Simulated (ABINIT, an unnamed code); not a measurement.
## TaC (Fm-3m): phonons by linear response

How does TaC (Fm-3m) vibrate, and is this structure a minimum?

Method: DFT PBE, scalar-relativistic, plane waves, PseudoDojo norm-conserving pseudopotentials, in ABINIT 10.8.3.

The database entry behind the starting cell differs from later determinations by our own check (0.1 to 0.3 % short, probably kX units), so it need not match the best structure at ambient conditions.

## Step 1: Starting point

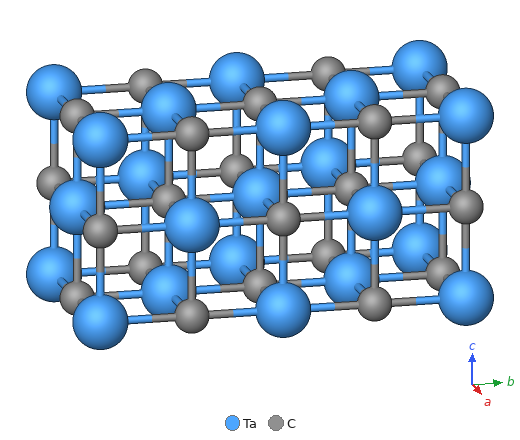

The starting structure, seen slightly off an axis (tantalum blue, carbon grey). 1×2×1 cells are drawn. This picture shows the conventional cell, with its axes. Some periodic images of atoms are drawn too.

## Step 2: A first look

A first run with smearing and empty bands tells whether the crystal has a gap, which decides between fixed occupations and smearing later on.

probe.abi

```
# ground state
tolvrs 1.0d-08
prtden 1
prtwf 1

# basis, mesh and filling
ecut 37.0
ngkpt 8 8 8
nshiftk 1
shiftk 0.0 0.0 0.0
istwfk *1
occopt 7
tsmear 0.005
nband 15
nstep 100
diemac 9.0
prtebands 0
prtgsr 0

# cell and atoms
acell 3*1.0 Angstrom
rprim 
    0.0 2.223 2.223
    2.223 0.0 2.223
    2.223 2.223 0.0
ntypat 2
znucl 73 6
natom 2
typat 1 2
xred 
    0.0 0.0 0.0
    0.5 0.5 0.5
pp_dirpath "./pseudo"
pseudos "Ta.upf, C.upf"
```

Command:

```sh
$ OMP_NUM_THREADS=1 mpirun -n 4 abinit probe.abi > probe.log
```

Numbers of over 12 decimals in the logs are rounded to 6 here.

probe.abo, the main output file:

```text
[banners, grids, parts of the stress and lines that vanish by symmetry left out]
- input  file    -> probe.abi
- output file    -> probe.abo
- root for input  files -> probei
[...]
Symmetries : space group Fm -3 m (#225); Bravais cF (face-center cubic)
[...]
mpw =        1639          nfft =       46656          nkpt =          29
[...]
== DATASET  1 ==================================================================
[...]
cutoff_energies: {ecut:  37.0, pawecutdg:  -1.0, }
[...]
ETOT  1  -70.985783263558    -7.099E+01 1.548E-01 9.169E+02
 ETOT  2  -70.898893286709     8.689E-02 2.023E-02 1.516E+03
 ETOT  3  -71.170564659164    -2.717E-01 9.854E-03 1.036E+00
 ETOT  4  -71.170871162461    -3.065E-04 2.368E-03 2.734E-01
 ETOT  5  -71.170850931072     2.023E-05 1.546E-03 2.795E-01
 ETOT  6  -71.170901528401    -5.060E-05 7.182E-04 2.782E-02
 ETOT  7  -71.170906972678    -5.444E-06 2.287E-04 4.809E-04
 ETOT  8  -71.170907066383    -9.370E-08 1.847E-04 3.025E-06
 ETOT  9  -71.170907066978    -5.953E-10 7.567E-05 5.548E-09
 At SCF step    9       vres2   =  5.55E-09 < tolvrs=  1.00E-08 =>converged.
[...]
sigma(1 1)= -2.15034092E-04  sigma(3 2)=  0.00000000E+00
  sigma(2 2)= -2.15034092E-04  sigma(3 1)=  0.00000000E+00
  sigma(3 3)= -2.15034092E-04  sigma(2 1)=  0.00000000E+00
[...]
convergence: {deltae: -5.953E-10, res2:  5.548E-09, residm:  7.567E-05, diffor: null, }
etotal    :  -7.11709071E+01
[...]
sigma(1 1)= -2.15034092E-04  sigma(3 2)=  0.00000000E+00
  sigma(2 2)= -2.15034092E-04  sigma(3 1)=  0.00000000E+00
  sigma(3 3)= -2.15034092E-04  sigma(2 1)=  0.00000000E+00
[...]
- sigma(1 1)= -6.32652142E+00  sigma(3 2)=  0.00000000E+00
- sigma(2 2)= -6.32652142E+00  sigma(3 1)=  0.00000000E+00
- sigma(3 3)= -6.32652142E+00  sigma(2 1)=  0.00000000E+00
[...]
fcart     -0.0000000000E+00 -0.0000000000E+00 -0.0000000000E+00
           strten     -2.1503409242E-04 -2.1503409242E-04 -2.1503409242E-04
================================================================================

[key lines of the parts left out:]
pressure_GPa:   6.3265E+00
```

Run time: 7.7 s. Hardware: 4 MPI ranks of AMD EPYC 9R14 (Zen 4), shared host; 30 s of CPU time.

Read from the output:

```yaml
volume_per_atom: 10.99 Å³
pressure: 6.327 GPa
gap_on_the_k_mesh: 0 eV
```

No gap opens on this mesh, so smearing is kept; the printed pressure holds the stress of the finite basis too.

## Step 3: Relaxation

The harmonic expansion needs vanishing forces, and a free crystal bears no stress, so cell and atoms are brought to rest. Stress is more sensitive to the basis than forces are: the last 3 Ha under the cutoff are smoothed with ecutsm, and the cutoff is raised above that of the later runs.

relax.abi

```
# relaxation
ionmov 2
optcell 2
dilatmx 1.08
ntime 40
tolmxf 1.0d-05
tolvrs 1.0d-14
prtwf 0
prtden 0
chksymtnons 0

# basis, mesh and filling
ecut 46.0
ecutsm 3.0
ngkpt 10 10 10
nshiftk 1
shiftk 0.0 0.0 0.0
istwfk *1
occopt 7
tsmear 0.01
nband 15
nstep 100
diemac 1000000.0
prtebands 0
prtgsr 0

# cell and atoms
acell 3*1.0 Angstrom
rprim 
    0.0 2.223 2.223
    2.223 0.0 2.223
    2.223 2.223 0.0
ntypat 2
znucl 73 6
natom 2
typat 1 2
xred 
    0.0 0.0 0.0
    0.5 0.5 0.5
pp_dirpath "./pseudo"
pseudos "Ta.upf, C.upf"
```

Command:

```sh
$ OMP_NUM_THREADS=1 mpirun -n 4 abinit relax.abi > relax.log
```

relax.abo, the main output file:

```text
[banners, grids, parts of the stress and lines that vanish by symmetry left out]
- input  file    -> relax.abi
- output file    -> relax.abo
- root for input  files -> relaxi
[...]
Symmetries : space group Fm -3 m (#225); Bravais cF (face-center cubic)
[...]
mpw =        2812          nfft =       64000          nkpt =          47
[...]
== DATASET  1 ==================================================================
[...]
cutoff_energies: {ecut:  46.0, pawecutdg:  -1.0, }
[...]
ETOT  1  -70.985513339352    -7.099E+01 1.453E-01 1.267E+03
 ETOT  2  -70.941396712923     4.412E-02 3.201E-02 1.749E+03
 ETOT  3  -71.171249568913    -2.299E-01 4.861E-02 1.137E+00
 ETOT  4  -71.171645228056    -3.957E-04 8.866E-03 2.593E-01
 ETOT  5  -71.171647306361    -2.078E-06 3.052E-03 1.520E-01
[...]
At SCF step   11       vres2   =  2.00E-15 < tolvrs=  1.00E-14 =>converged.
[...]
sigma(1 1)= -2.22969688E-04  sigma(3 2)=  0.00000000E+00
  sigma(2 2)= -2.22969688E-04  sigma(3 1)=  0.00000000E+00
  sigma(3 3)= -2.22969688E-04  sigma(2 1)=  0.00000000E+00
[...]
convergence: {deltae:  1.108E-12, res2:  1.995E-15, residm:  1.850E-04, diffor: null, }
etotal    :  -7.11716697E+01
[...]
ETOT  1  -71.170699551104    -7.117E+01 1.143E-04 1.343E+01
[...]
At SCF step    9       vres2   =  4.00E-16 < tolvrs=  1.00E-14 =>converged.
[...]
sigma(1 1)=  5.60793289E-06  sigma(3 2)=  0.00000000E+00
  sigma(2 2)=  5.60793289E-06  sigma(3 1)=  0.00000000E+00
  sigma(3 3)=  5.60793289E-06  sigma(2 1)=  0.00000000E+00
[...]
convergence: {deltae: -5.969E-13, res2:  4.002E-16, residm:  6.924E-06, diffor: null, }
etotal    :  -7.11719894E+01
[...]
ETOT  1  -71.171988750432    -7.117E+01 3.241E-06 8.498E-03
[...]
At SCF step    8       vres2   =  8.82E-17 < tolvrs=  1.00E-14 =>converged.
[...]
sigma(1 1)=  1.36783060E-07  sigma(3 2)=  0.00000000E+00
  sigma(2 2)=  1.36783060E-07  sigma(3 1)=  0.00000000E+00
  sigma(3 3)=  1.36783060E-07  sigma(2 1)=  0.00000000E+00
[...]
convergence: {deltae: -2.444E-12, res2:  8.820E-17, residm:  1.136E-07, diffor: null, }
etotal    :  -7.11719896E+01
[...]
ETOT  1  -71.171989576492    -7.117E+01 4.952E-08 5.304E-06
[...]
ETOT  6  -71.171989577008    -8.527E-14 3.968E-09 2.711E-14
 ETOT  7  -71.171989577007     1.137E-12 1.103E-09 3.003E-17
 At SCF step    7       vres2   =  3.00E-17 < tolvrs=  1.00E-14 =>converged.
[...]
sigma(1 1)= -8.88144142E-11  sigma(3 2)=  0.00000000E+00
  sigma(2 2)= -8.88144142E-11  sigma(3 1)=  0.00000000E+00
  sigma(3 3)= -8.88144211E-11  sigma(2 1)=  0.00000000E+00
[...]
convergence: {deltae:  1.137E-12, res2:  3.003E-17, residm:  1.103E-09, diffor: null, }
etotal    :  -7.11719896E+01
[...]
At Broyd/MD step   4, gradients are converged :
[...]
sigma(1 1)= -8.88144142E-11  sigma(3 2)=  0.00000000E+00
  sigma(2 2)= -8.88144142E-11  sigma(3 1)=  0.00000000E+00
  sigma(3 3)= -8.88144211E-11  sigma(2 1)=  0.00000000E+00
[...]
- sigma(1 1)= -2.61301028E-06  sigma(3 2)=  0.00000000E+00
- sigma(2 2)= -2.61301028E-06  sigma(3 1)=  0.00000000E+00
- sigma(3 3)= -2.61301048E-06  sigma(2 1)=  0.00000000E+00
[...]
fcart     -0.0000000000E+00 -0.0000000000E+00 -0.0000000000E+00
           strten     -8.8814414156E-11 -8.8814414156E-11 -8.8814421095E-11
================================================================================

[key lines of the parts left out:]
pressure_GPa:   2.6130E-06
Total energy (etotal) [Ha]= -7.11719895770066E+01
```

Wall time 48 s (4 MPI ranks).

Step by step:

| step | energy less that of the first step (eV) | largest force (eV/Å) | volume (Å³) |
| --- | --- | --- | --- |
| 1 | 0.0000 | 0.0000 | 21.97 |
| 2 | -0.0087 | 0.0000 | 22.41 |
| 3 | -0.0087 | 0.0000 | 22.40 |
| 4 | -0.0087 | 0.0000 | 22.40 |

```
conventional cell, symmetrised  before  after  change
                         a (Å)   4.446  4.475  +0.7 %
                         b (Å)   4.446  4.475  +0.7 %
                         c (Å)   4.446  4.475  +0.7 %
              volume (Å³/atom)   10.99  11.20  +2.0 %
```

The relaxed structure:

```cif
data_structure
_symmetry_space_group_name_H-M 'P 1'
_symmetry_Int_Tables_number 1
_cell_length_a 3.1643
_cell_length_b 3.1643
_cell_length_c 3.1643
_cell_angle_alpha 60.000
_cell_angle_beta 60.000
_cell_angle_gamma 60.000
_cell_volume 22.40
loop_
_atom_site_label
_atom_site_type_symbol
_atom_site_fract_x
_atom_site_fract_y
_atom_site_fract_z
_atom_site_occupancy
Ta1 Ta 0.00000 0.00000 0.00000 1
C2 C 0.50000 0.50000 0.50000 1
```

Read from the output:

- volume per atom: 11.20 Å³
- pressure: 2.61e-6 GPa

The volume changes by +2.0 % in this run and stands +2.0 % from the first cell.

## Step 4: Ground state

First-order wavefunctions inherit every error of the ground state, hence the very tight tolvrs. Smearing stays on, as the first look found no gap above 0.3 eV.

gs.abi

```
# ground state
tolvrs 1.0d-16
prtden 1
prtwf 1

# basis, mesh and filling
ecut 37.0
ngkpt 10 10 10
nshiftk 1
shiftk 0.0 0.0 0.0
istwfk *1
occopt 7
tsmear 0.01
nband 15
nstep 100
diemac 1000000.0
prtebands 0
prtgsr 0

# cell and atoms
acell 3*1.0 Angstrom
rprim 
    0.0 2.237488551 2.237488551
    2.237488551 0.0 2.237488551
    2.237488551 2.237488551 0.0
ntypat 2
znucl 73 6
natom 2
typat 1 2
xred 
    0.0 0.0 0.0
    0.5 0.5 0.5
pp_dirpath "./pseudo"
pseudos "Ta.upf, C.upf"
```

Command:

```sh
$ OMP_NUM_THREADS=1 mpirun -n 4 abinit gs.abi > gs.log
```

gs.abo, the main output file:

```text
[banners, grids, parts of the stress and lines that vanish by symmetry left out]
- input  file    -> gs.abi
- output file    -> gs.abo
- root for input  files -> gsi
[...]
Symmetries : space group Fm -3 m (#225); Bravais cF (face-center cubic)
[...]
mpw =        1660          nfft =       46656          nkpt =          47
[...]
== DATASET  1 ==================================================================
[...]
cutoff_energies: {ecut:  37.0, pawecutdg:  -1.0, }
[...]
ETOT  1  -70.985820081772    -7.099E+01 1.476E-01 9.231E+02
 ETOT  2  -70.932935536621     5.288E-02 5.456E-02 1.308E+03
 ETOT  3  -71.171542044246    -2.386E-01 1.396E-02 9.794E-01
 ETOT  4  -71.171822664270    -2.806E-04 9.264E-03 1.894E-01
 ETOT  5  -71.171817516170     5.148E-06 4.442E-03 1.458E-01
[...]
ETOT 11  -71.171847496280     2.814E-12 8.125E-05 2.943E-15
 ETOT 12  -71.171847496280    -2.842E-13 1.477E-04 2.548E-18
 At SCF step   12       vres2   =  2.55E-18 < tolvrs=  1.00E-16 =>converged.
[...]
sigma(1 1)=  9.55433996E-06  sigma(3 2)=  0.00000000E+00
  sigma(2 2)=  9.55433996E-06  sigma(3 1)=  0.00000000E+00
  sigma(3 3)=  9.55433996E-06  sigma(2 1)=  0.00000000E+00
[...]
convergence: {deltae: -2.842E-13, res2:  2.548E-18, residm:  1.477E-04, diffor: null, }
etotal    :  -7.11718475E+01
[...]
sigma(1 1)=  9.55433996E-06  sigma(3 2)=  0.00000000E+00
  sigma(2 2)=  9.55433996E-06  sigma(3 1)=  0.00000000E+00
  sigma(3 3)=  9.55433996E-06  sigma(2 1)=  0.00000000E+00
[...]
- sigma(1 1)=  2.81098386E-01  sigma(3 2)=  0.00000000E+00
- sigma(2 2)=  2.81098386E-01  sigma(3 1)=  0.00000000E+00
- sigma(3 3)=  2.81098386E-01  sigma(2 1)=  0.00000000E+00
[...]
fcart     -0.0000000000E+00 -0.0000000000E+00 -0.0000000000E+00
           strten      9.5543399574E-06  9.5543399574E-06  9.5543399573E-06
================================================================================

[key lines of the parts left out:]
pressure_GPa:  -2.8110E-01
```

Wall time 13 s (4 MPI ranks); 50 s of CPU time.

This step gave:

| Property | Result |
| --- | --- |
| pressure | -0.2811 GPa |

The cell stands at -0.28 GPa: the relaxation ran with a smoothed and higher cutoff, and the difference is a stress of the finite basis.

(Part 1 of 4 ends here.)

[Host names and launcher messages were left out of these logs when they were recorded.]

[Logs are printed without paths, hosts, clocks, repeated set-up lines and the standing remarks that a program may print on its own settings, such as how far it seeks lower states.]

[Hosts, paths, dates, database ids (printed as entryN), source tags and the programs' standing remarks are cut or masked in the printed files.]
